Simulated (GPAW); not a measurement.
# Work function of a 8-layer slab of Ba(100) at several levels, part 3 of 3

Wanted: work functions and dipole of a 8-layer slab of Ba(100), with the cost of each level.

GPAW 26.7.0; GPAW, PAW setups; slab in vacuum, relaxation (the session's first sound run).

So far, upper work function (eV): step 2 (relaxation, PBE, GPAW) 2.36; step 6 (self-consistent run: xc = "revPBE") 2.26; step 7 (self-consistent run: xc = "LDA") 2.52; step 8 (self-consistent run: xc = "vdW-DF2", GPAW, PAW setups, GPAW) 2.70; step 9 (real-space grid: mode = "fd", PBE, GPAW) 2.36.

**10. Atomic orbitals: mode = "lcao"**

Atom-centred orbitals end a few angstrom from the surface, which tests how much the density's tail matters.

Input file run.py:

```python
import json
import numpy as np
from ase import Atoms
from gpaw import GPAW

slab = Atoms(
    ['Ba', 'Ba', 'Ba', 'Ba', 'Ba', 'Ba', 'Ba', 'Ba'],
    positions=[
        [2.51000, 2.51000, 9.00000],
        [0.00000, 0.00000, 11.51000],
        [2.51000, 2.51000, 14.02000],
        [0.00000, 0.00000, 16.53000],
        [2.51000, 2.51000, 19.03308],
        [0.00000, -0.00000, 21.58152],
        [2.51000, 2.51000, 24.00419],
        [-0.00000, 0.00000, 26.60580]],
    cell=[[5.02, 0.0, 0.0], [0.0, 5.02, 0.0], [0.0, 0.0, 35.57]],
    pbc=[True, True, False])

slab.calc = GPAW(mode='lcao', basis='dzp', h=0.18, xc='PBE', kpts={'size': (6, 6, 1), 'gamma': True},
                 occupations={'name': 'fermi-dirac', 'width': 0.1}, nbands='120%',
                 convergence={'density': 1e-05}, maxiter=200,
                 poissonsolver={'dipolelayer': 'xy'},
                 symmetry={'tolerance': 1e-3}, txt='slab.txt')
result = {}
energy = slab.get_potential_energy()
fermi = slab.calc.get_fermi_level()
v = slab.calc.get_electrostatic_potential().mean((0, 1)) - fermi
n = slab.calc.get_pseudo_density().mean((0, 1))
L = slab.cell[2, 2]
z = np.arange(len(v)) * L / len(v)
low, high = slab.positions[:, 2].min(), slab.positions[:, 2].max()
below, above = np.interp([low - 6.8, high + 6.8], z, v)
slopes = [np.interp(x, z, np.gradient(v, z)) for x in (low - 6.8, high + 6.8)]
eps = np.array([[slab.calc.get_eigenvalues(k, s) for k in range(len(slab.calc.get_ibz_k_points()))]
                for s in range(slab.calc.get_number_of_spins())]) - fermi
top, bottom = eps[eps < 0].max(), eps[eps > 0].min()
dipole = slab.get_dipole_moment()[2]
print(f'energy {energy:.4f} eV, Fermi level {fermi:.4f} eV, dipole {dipole:.5f} e A')
print(f'potential 6.8 A off the faces, from the Fermi level: lower {below:.4f} eV, upper {above:.4f} eV')
print(f'slope of the potential there: lower {slopes[0]:.5f}, upper {slopes[1]:.5f} eV/A')
print(f'nearest levels on the mesh: {top:.4f} and {bottom:.4f} eV')
print('magnetic moment', round(slab.get_magnetic_moment(), 3))
result.update(energy=energy, fermi=fermi, dipole=dipole, below=below, above=above, slopes=slopes, edges=[top, bottom],
              z=z.tolist(), v=v.tolist(), n=n.tolist(), positions=slab.positions.tolist(),
              forces=slab.get_forces(apply_constraint=False).tolist(), moments=slab.get_magnetic_moments().tolist())
json.dump(result, open('result.json', 'w'))
```

Command:

```
$ OMP_NUM_THREADS=1 OPENBLAS_NUM_THREADS=1 python run.py
```

Log:

```text
energy -13.4110 eV, Fermi level -2.3302 eV, dipole 0.00058 e A
potential 6.8 A off the faces, from the Fermi level: lower 2.3323 eV, upper 2.3282 eV
slope of the potential there: lower -0.00000, upper 0.00000 eV/A
nearest levels on the mesh: -0.0256 and 0.0459 eV
magnetic moment 0.0
```

It took 29 min on 1 thread of Arm Neoverse V2, shared host; peak memory 0.99 GiB.

Numbers from this step:

| Property | Result |
| --- | --- |
| dipole along the normal | 5.79e-4 e·Å |
| levels nearest the Fermi level on the mesh | -0.02564, 0.04586 eV from the Fermi level |
| upper work function | 2.328 eV |
| lower work function | 2.332 eV |

The upper face's work function is 2.328 eV, against 2.357 eV in the first plane-wave PBE run at this geometry.

**11. Cost and result by level**

Times are for 1 thread of Arm Neoverse V2, shared host. The series side by side:

| no. | run | upper work function (eV) | lower work function (eV) | time | memory (GiB) |
| --- | --- | --- | --- | --- | --- |
| 1 | pw | 2.357 | 2.361 | 12 min | 0.54 |
| 2 | optPBE vdW | 2.527 | 2.533 | 14 min | 1.0 |
| 3 | RPBE | 2.253 | 2.256 | 12 min | 0.54 |
| 4 | revPBE | 2.257 | 2.259 | 14 min | 0.54 |
| 5 | LDA | 2.525 | 2.531 | 11 min | 0.54 |
| 6 | vdW DF2 | 2.696 | 2.703 | 28 min | 1.0 |
| 7 | fd | 2.356 | 2.360 | 45 min | 2.8 |
| 8 | lcao | 2.328 | 2.332 | 29 min | 0.99 |

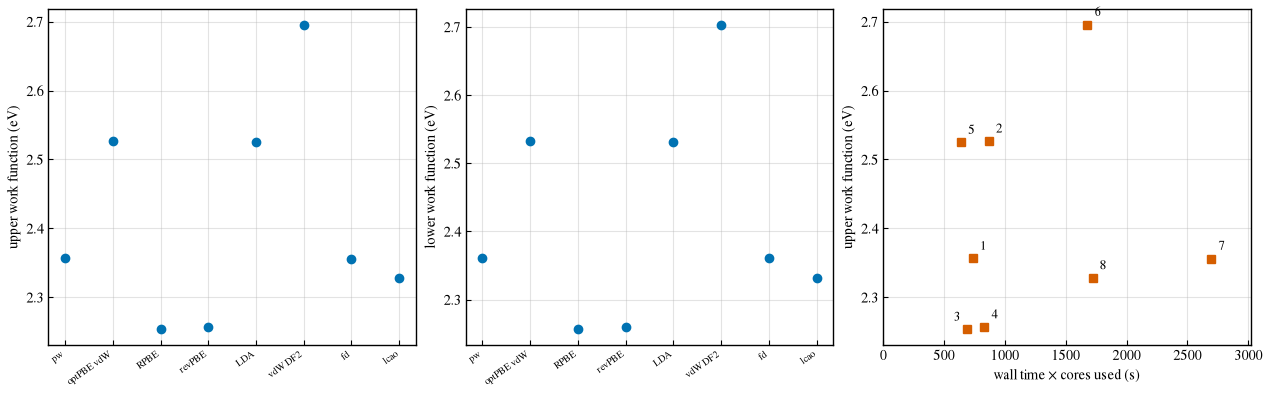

The series as plots; the last panel sets the first result against cost, with the runs numbered as in the table.

**12. Side by side**

Results and costs are gathered.

This step: comparison of work functions, dipole and cost (GPAW 26.7.0).

Ladder, by row:

| step | code | work function, upper (eV) | work function, lower (eV) | dipole (e Å) | wall time (s) | peak memory (GiB) | threads |
| --- | --- | --- | --- | --- | --- | --- | --- |
| pw | GPAW | 2.357 | 2.361 | 5.93e-4 | 738.7 | 0.54 | 1 |
| optPBE-vdW | GPAW | 2.527 | 2.533 | 9.62e-4 | 866.6 | 1.01 | 1 |
| RPBE | GPAW | 2.253 | 2.256 | 4.04e-4 | 690.5 | 0.54 | 1 |
| revPBE | GPAW | 2.257 | 2.259 | 3.47e-4 | 833 | 0.54 | 1 |
| LDA | GPAW | 2.525 | 2.531 | 9.21e-4 | 638.7 | 0.54 | 1 |
| vdW-DF2 | GPAW | 2.696 | 2.703 | 0.00108 | 1679 | 1.01 | 1 |
| fd | GPAW | 2.356 | 2.36 | 5.80e-4 | 2696 | 2.77 | 1 |
| lcao | GPAW | 2.328 | 2.332 | 5.79e-4 | 1721 | 0.99 | 1 |

**13. Summary of results**

```yaml
work_function_both_faces: 2.36 eV
dipole_along_the_normal: 5.9e-4 e Å
```

In words: With plane waves and PBE the work function is 2.36 eV on the upper face and 2.36 eV on the lower. The measured value for polycrystalline Ba, which weights the faces of low work function, is 2.53 eV (as compiled in "Anisotropic work function of elemental crystals", 2019, arxiv:1902.07811); the relaxed upper face lies 0.17 eV under it with PBE, and optPBE-vdW comes nearest (2.53 eV). Measured work functions scatter by a tenth of an eV or more between methods. Over the sound runs of the table the upper face's work function spans 2.253 (RPBE) to 2.696 eV (vdW-DF2). The small printed dipole stands for a step of -4.3 meV from the lower to the upper face, and the probes find -4.2 meV; values this small are near the numerical noise of both. The in-plane lattice was kept as typed, which isn't the functional's own and leaves some strain; spin-orbit coupling and temperature are left out.

[Logs are printed without paths, hosts, clocks, repeated set-up lines and the standing remarks that a program may print on its own settings, such as how far it seeks lower states.]

[Hosts, paths, dates, database ids (printed as entryN), source tags and the programs' standing remarks are cut or masked in the printed files.]
